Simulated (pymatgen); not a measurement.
# Site occupancy in a powder pattern: S for O in K₃FeO₂

K₃FeO₂, tetragonal, space group P4₁2₁2 (No. 92), a = 6.041 Å and c = 14.068 Å. Kinematic patterns for Fe Kα radiation (1.9373 Å), with 5 %, 30 % and 50 % of the O atoms replaced at random by S. Each pattern is scaled to its strongest line.

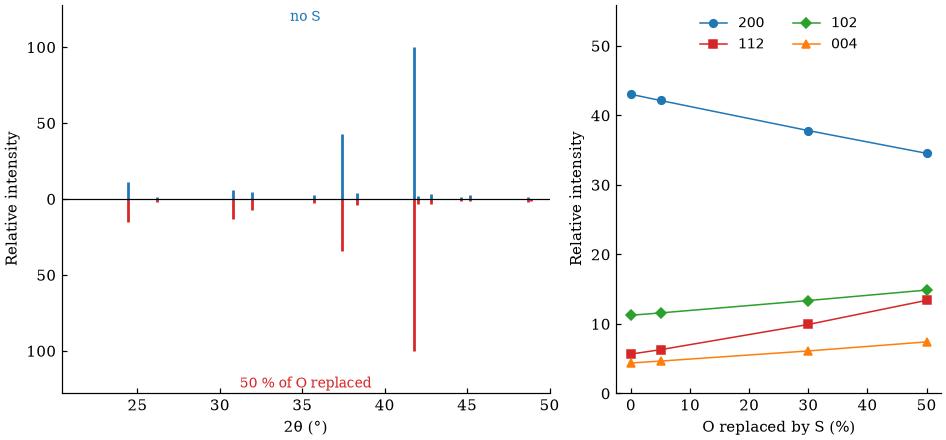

(200) at 37.41° changes most, from 43 % of the strongest line to 35 %. S has 16 electrons, O 8, so the site scatters X-rays more strongly, and lines in which it adds to or cancels the other atoms grow or fade. The cell was kept fixed, so the lines stay where they are; in a real solid solution the lattice constants would change too and shift them.

Values given without a source come from calculations.

Run times and hardware (pymatgen, X-ray powder pattern, K3FeO2): 4 runs, 1.2 to 1.7 s each, on 1 thread of Intel Xeon 6975P-C (Granite Rapids), shared host.
